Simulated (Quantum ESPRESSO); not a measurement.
# Rb2MnF4: parallel and opposed starts, part 2 of 3

A self-consistent run ends on one state, which hangs on the start. Several orders of Rb2MnF4 are started in Quantum ESPRESSO and their energies compared.

Quantum ESPRESSO 7.5; PBE with U = 4 eV on Mn d (ortho-atomic projectors); plane waves with GBRV 1.5 PBE potentials, no spin-orbit coupling.

So far, largest spin moment in the atom's sphere (μB): step 2 (start 1: ferro +) 4.23.

## Step 3: Start 2: antiferro q=(0,0,1/2) +−

This order needs a doubled cell of 14 atoms. The wavevector q is in fractions of the reciprocal vectors of the crystal's primitive cell, as the cells of these inputs are built from it; moments change sign between cells as cos(2π q·R).

pw.in reads:

```
&CONTROL
  calculation = 'scf'
  prefix = 'pwscf'
  outdir = './tmp'
  pseudo_dir = './pseudo'
  disk_io = 'nowf'
/
&SYSTEM
  ibrav = 0
  celldm(1) = 8
  nat = 14
  ntyp = 4
  ecutwfc = 40
  ecutrho = 280
  nbnd = 79
  occupations = 'smearing'
  smearing = 'fd'
  degauss = 0.00367493
  nspin = 2
  starting_magnetization(1) = 0
  starting_magnetization(2) = 0.3
  starting_magnetization(3) = -0.3
  starting_magnetization(4) = 0
/
&ELECTRONS
  conv_thr = 2.8d-08
  electron_maxstep = 150
  mixing_beta = 0.3
/
ATOMIC_SPECIES
Rb     85.4678 rb_pbe_v1.uspp.F.UPF
Mn1    54.9380 mn_pbe_v1.5.uspp.F.UPF
Mn2    54.9380 mn_pbe_v1.5.uspp.F.UPF
F      18.9984 f_pbe_v1.4.uspp.F.UPF
CELL_PARAMETERS alat
  -0.4960531077143    0.4960531077143    1.6263455460061
   0.4960531077143   -0.4960531077143    1.6263455460061
   0.9921062154285    0.9921062154285   -3.2526910920121
ATOMIC_POSITIONS crystal
Rb      0.3536892100    0.3536892100    0.0000000000
Rb      0.3536892100    0.3536892100    0.5000000000
Rb      0.6463107900    0.6463107900    0.0000000000
Rb      0.6463107900    0.6463107900    0.5000000000
Mn1     0.0000000000    0.0000000000    0.0000000000
Mn2     0.0000000000    0.0000000000    0.5000000000
F       0.1527466900    0.1527466900    0.0000000000
F       0.1527466900    0.1527466900    0.5000000000
F       0.8472533100    0.8472533100    0.0000000000
F       0.8472533100    0.8472533100    0.5000000000
F       0.5000000000    0.0000000000    0.2500000000
F       0.5000000000    0.0000000000    0.7500000000
F       0.0000000000    0.5000000000    0.2500000000
F       0.0000000000    0.5000000000    0.7500000000
K_POINTS automatic
8 8 4 0 0 0
HUBBARD {ortho-atomic}
U Mn1-3d 4.0000
U Mn2-3d 4.0000
```

The run is started by

```bash
$ OMP_NUM_THREADS=1 mpirun -n 4 pw.x -nk 4 -in pw.in > pw.out
```

What it wrote:

```text
[banner, memory and clock lines left out]
Program PWSCF v.7.5 starts

     Message from routine setup:
     using ibrav=0 with symmetry is DISCOURAGED, use correct ibrav instead

     bravais-lattice index     =            0
     lattice parameter (alat)  =       8.0000  a.u.
     unit-cell volume          =    1639.1893 (a.u.)^3
     number of atoms/cell      =           14
     number of atomic types    =            4
     number of electrons       =       122.00
     number of Kohn-Sham states=           79
     kinetic-energy cutoff     =      40.0000  Ry
     charge density cutoff     =     280.0000  Ry
     scf convergence threshold =      2.8E-08
     mixing beta               =       0.3000
     number of iterations used =            8  plain     mixing
     Exchange-correlation=  SLA  PW   PBX  PBC
                           (   1   4   3   4   0   0   0)
     Hubbard projectors: ortho-atomic
     Hubbard parameters of DFT+U (Dudarev formulation) in eV:
     U(Mn1-3d) =  4.0000
     U(Mn2-3d) =  4.0000

     Internal variables: lda_plus_u =T, lda_plus_u_kind = 0

     Internal variables: orbital_resolved =F, hub_pot_fix =F, apply_U = F

     celldm(1)=   8.000000  celldm(2)=   0.000000  celldm(3)=   0.000000
     celldm(4)=   0.000000  celldm(5)=   0.000000  celldm(6)=   0.000000

     crystal axes: (cart. coord. in units of alat)
               a(1) = (  -0.496053   0.496053   1.626346 )
               a(2) = (   0.496053  -0.496053   1.626346 )
               a(3) = (   0.992106   0.992106  -3.252691 )

     reciprocal axes: (cart. coord. in units 2 pi/alat)
               b(1) = (  0.000000  1.007957  0.307438 )
               b(2) = (  1.007957  0.000000  0.307438 )
               b(3) = (  0.503978  0.503978  0.000000 )

     PseudoPot. # 1 for Rb read from file:
     rb_pbe_v1.uspp.F.UPF
     Pseudo is Ultrasoft + core correction, Zval =  9.0

     PseudoPot. # 2 for Mn read from file:
     mn_pbe_v1.5.uspp.F.UPF
     Pseudo is Ultrasoft + core correction, Zval = 15.0

     PseudoPot. # 3 for Mn read from file:
     mn_pbe_v1.5.uspp.F.UPF
     Pseudo is Ultrasoft + core correction, Zval = 15.0

     PseudoPot. # 4 for F  read from file:
     f_pbe_v1.4.uspp.F.UPF
     Pseudo is Ultrasoft, Zval =  7.0

     atomic species   valence    mass     pseudopotential
     Rb                9.00    85.46780     Rb( 1.00)
     Mn1              15.00    54.93800     Mn( 1.00)
     Mn2              15.00    54.93800     Mn( 1.00)
     F                 7.00    18.99840     F ( 1.00)

     Starting magnetic structure
     atomic species   magnetization
     Rb              0.000
     Mn1             0.300
     Mn2            -0.300
     F               0.000

      8 Sym. Ops., with inversion, found

   Cartesian axes

     site n.     atom                  positions (alat units)
         1        Rb     tau(   1) = (  -0.0000000  -0.0000000   1.1504417  )
         2        Rb     tau(   2) = (   0.4960531   0.4960531  -0.4759038  )
         3        Rb     tau(   3) = (   0.0000000   0.0000000   2.1022493  )
         4        Rb     tau(   4) = (   0.4960531   0.4960531   0.4759038  )
         5        Mn1    tau(   5) = (   0.0000000   0.0000000   0.0000000  )
         6        Mn2    tau(   6) = (   0.4960531   0.4960531  -1.6263455  )
         7        F      tau(   7) = (  -0.0000000  -0.0000000   0.4968378  )
         8        F      tau(   8) = (   0.4960531   0.4960531  -1.1295077  )
         9        F      tau(   9) = (   0.0000000   0.0000000   2.7558533  )
        10        F      tau(  10) = (   0.4960531   0.4960531   1.1295077  )
        11        F      tau(  11) = (  -0.0000000   0.4960531   0.0000000  )
        12        F      tau(  12) = (   0.4960531   0.9921062  -1.6263455  )
        13        F      tau(  13) = (   0.4960531  -0.0000000   0.0000000  )
        14        F      tau(  14) = (   0.9921062   0.4960531  -1.6263455  )

     number of k points=    55  Fermi-Dirac smearing, width (Ry)=  0.0037
                       cart. coord. in units 2pi/alat
        k(    1) = (   0.0000000   0.0000000   0.0000000), wk =   0.0039062
        k(    2) = (   0.1259946   0.1259946   0.0000000), wk =   0.0078125
        k(    3) = (  -0.2519891  -0.2519891   0.0000000), wk =   0.0039062
        k(    4) = (   0.1259946   0.0000000   0.0384297), wk =   0.0312500
        k(    5) = (   0.2519891   0.1259946   0.0384297), wk =   0.0312500
        [... 50 further k-points ...]

     Dense  grid:   129703 G-vectors     FFT dimensions: (  75,  75, 160)

     Smooth grid:    56107 G-vectors     FFT dimensions: (  60,  60, 120)

     Check: negative core charge=   -0.000017
     Generating pointlists ...
     new r_m :   0.2696 (alat units)  2.1569 (a.u.) for type    1
     new r_m :   0.2046 (alat units)  1.6370 (a.u.) for type    2
     new r_m :   0.2046 (alat units)  1.6370 (a.u.) for type    3
     new r_m :   0.2046 (alat units)  1.6370 (a.u.) for type    4

     Initial potential from superposition of free atoms

     starting charge     118.9778, renormalised to     122.0000

     negative rho (up, down):  1.478E-01 1.478E-01

     STARTING HUBBARD OCCUPATIONS:

     =================== HUBBARD OCCUPATIONS ===================
     ------------------------ ATOM    5 ------------------------
     Tr[ns(  5)] (up, down, total) =   5.00000  0.00000  5.00000
     Atomic magnetic moment for atom   5 =   5.00000
     [... lines left out ...]
     ------------------------ ATOM    6 ------------------------
     Tr[ns(  6)] (up, down, total) =   0.00000  5.00000  5.00000
     Atomic magnetic moment for atom   6 =  -5.00000
     [... lines left out ...]
     Number of occupied Hubbard levels =   10.0000

     Atomic wfc used for Hubbard projectors are orthogonalized

     Starting wfcs are   98 randomized atomic wfcs

     Self-consistent Calculation

     iteration #  1     ecut=    40.00 Ry     beta= 0.30
     Davidson diagonalization with overlap
     ethr =  1.00E-02,  avg # of iterations =  2.1

     =================== HUBBARD OCCUPATIONS ===================
     ------------------------ ATOM    5 ------------------------
     Tr[ns(  5)] (up, down, total) =   4.94348  0.14360  5.08708
     Atomic magnetic moment for atom   5 =   4.79988
     [... lines left out ...]
     ------------------------ ATOM    6 ------------------------
     Tr[ns(  6)] (up, down, total) =   0.14360  4.94348  5.08708
     Atomic magnetic moment for atom   6 =  -4.79987
     [... lines left out ...]
     Number of occupied Hubbard levels =   10.1742

     Threshold (ethr) on eigenvalues was too large:
     Diagonalizing with lowered threshold

     Davidson diagonalization with overlap
     ethr =  8.94E-04,  avg # of iterations =  2.0

     negative rho (up, down):  1.457E-01 1.457E-01

     total energy              =   -1025.17140121 Ry
     estimated scf accuracy    <       1.10476210 Ry

     total magnetization       =    -0.00 Bohr mag/cell
     absolute magnetization    =     9.76 Bohr mag/cell

     iteration #  2     ecut=    40.00 Ry     beta= 0.30
     Davidson diagonalization with overlap
     ethr =  9.06E-04,  avg # of iterations =  2.1

     negative rho (up, down):  1.450E-01 1.451E-01

     total energy              =   -1025.29238524 Ry
     estimated scf accuracy    <       0.14063044 Ry

     total magnetization       =    -0.00 Bohr mag/cell
     absolute magnetization    =     9.75 Bohr mag/cell

     [... further iterations left out ...]

     iteration #  9     ecut=    40.00 Ry     beta= 0.30
     Davidson diagonalization with overlap
     ethr =  5.45E-10,  avg # of iterations =  2.6

     negative rho (up, down):  1.459E-01 1.459E-01

     total energy              =   -1025.31151736 Ry
     estimated scf accuracy    <       0.00000007 Ry

     total magnetization       =    -0.00 Bohr mag/cell
     absolute magnetization    =     9.79 Bohr mag/cell

     iteration # 10     ecut=    40.00 Ry     beta= 0.30
     Davidson diagonalization with overlap
     ethr =  5.65E-11,  avg # of iterations =  3.9

     negative rho (up, down):  1.459E-01 1.459E-01

     Magnetic moment per site  (integrated on atomic sphere of radius R)
     atom   1 (R=0.270)  charge=  7.0141  magn=  0.0005
     atom   2 (R=0.270)  charge=  7.0141  magn= -0.0005
     atom   3 (R=0.270)  charge=  7.0141  magn=  0.0005
     atom   4 (R=0.270)  charge=  7.0141  magn= -0.0005
     atom   5 (R=0.205)  charge= 12.3473  magn=  4.2111
     atom   6 (R=0.205)  charge= 12.3473  magn= -4.2111
     atom   7 (R=0.205)  charge=  6.6725  magn=  0.0281
     atom   8 (R=0.205)  charge=  6.6725  magn= -0.0281
     atom   9 (R=0.205)  charge=  6.6725  magn=  0.0281
     atom  10 (R=0.205)  charge=  6.6725  magn= -0.0281
     atom  11 (R=0.205)  charge=  6.7103  magn= -0.0000
     atom  12 (R=0.205)  charge=  6.7103  magn= -0.0000
     atom  13 (R=0.205)  charge=  6.7103  magn= -0.0000
     atom  14 (R=0.205)  charge=  6.7103  magn= -0.0000

     End of self-consistent calculation

     =================== HUBBARD OCCUPATIONS ===================
     ------------------------ ATOM    5 ------------------------
     Tr[ns(  5)] (up, down, total) =   4.98156  0.22572  5.20727
     Atomic magnetic moment for atom   5 =   4.75584
     [... lines left out ...]
     ------------------------ ATOM    6 ------------------------
     Tr[ns(  6)] (up, down, total) =   0.22572  4.98156  5.20727
     Atomic magnetic moment for atom   6 =  -4.75584
     [... lines left out ...]
     Number of occupied Hubbard levels =   10.4145

     Number of k-points >= 100: set verbosity='high' to print the bands.

     the Fermi energy is     6.9363 ev

!    total energy              =   -1025.31151752 Ry
     estimated scf accuracy    <       0.00000002 Ry
     smearing contrib. (-TS)   =       0.00000000 Ry
     internal energy E=F+TS    =   -1025.31151752 Ry

     The total energy is F=E-TS. E is the sum of the following terms:
     one-electron contribution =    -685.50184612 Ry
     hartree contribution      =     401.35955288 Ry
     xc contribution           =    -181.75837884 Ry
     ewald contribution        =    -559.47860384 Ry
     Hubbard energy            =       0.06775840 Ry

     total magnetization       =    -0.00 Bohr mag/cell
     absolute magnetization    =     9.79 Bohr mag/cell

     convergence has been achieved in  10 iterations
```

Wall time 11 min (4 MPI ranks of Intel Xeon 6975P-C (Granite Rapids), shared host); peak memory 2.5 GiB.

Spin moment in the atom's sphere by atom:

```tsv
atom	spin moment in the atom's sphere (μB)
Rb1	0.00
Rb2	0.00
Rb3	0.00
Rb4	0.00
Mn5	4.21
Mn6	-4.21
F7	0.03
F8	-0.03
F9	0.03
F10	-0.03
F11	0.00
F12	0.00
F13	0.00
F14	0.00
```

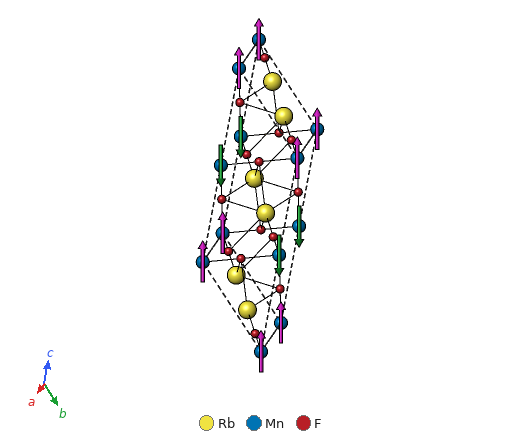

Spin moment in the atom's sphere as arrows, the longest 4.21 μB. Up and down stand for the sign. Arrows give size and sign along the axis of quantisation, drawn up and down the page. The two directions have two colours. Some periodic images of atoms are drawn too.

Read from the output:

| Property | Result |
| --- | --- |
| smearing term TS | 0 eV |
| magnetization | 0 μB |
| absolute magnetization | 9.791 μB |
| final state | antiferromagnetic |

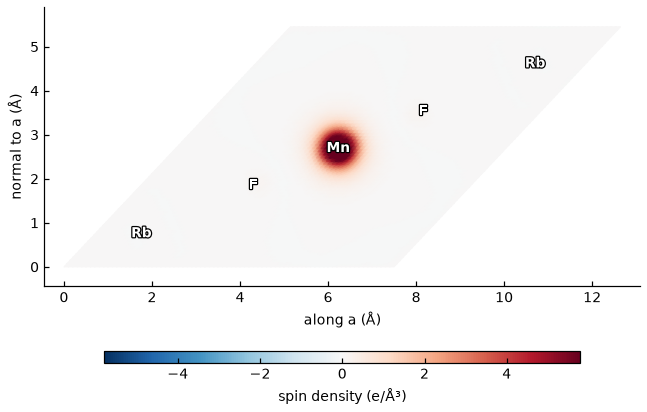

Spin density in the ab plane at fractional z = 0.000, with atoms of Rb and Mn and F within 0.2 Å of it. The map starts off the cell's origin, so that atoms lie inside it.

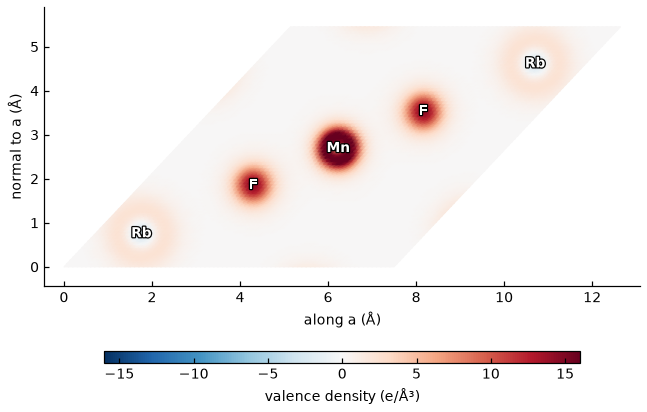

Valence density in the ab plane at fractional z = 0.000, with atoms of Rb and Mn and F within 0.2 Å of it. It is the smooth field of the valence electrons, not physical close to the nuclei. The map starts off the cell's origin, so that atoms lie inside it.

(Continued in part 3 of 3.)

[Logs and program files are shortened in this print: banners, set-up blocks, solver, clock and traceback lines can be left out without a mark of their own.]

[Logs are printed without paths, hosts, clocks, repeated set-up lines and the standing remarks that a program may print on its own settings, such as how far it seeks lower states.]

[Hosts, paths, dates, database ids (printed as entryN), source tags and the programs' standing remarks are cut or masked in the printed files.]

[Where a cell is said to come from a database of computed structures, the database is the Materials Project.]
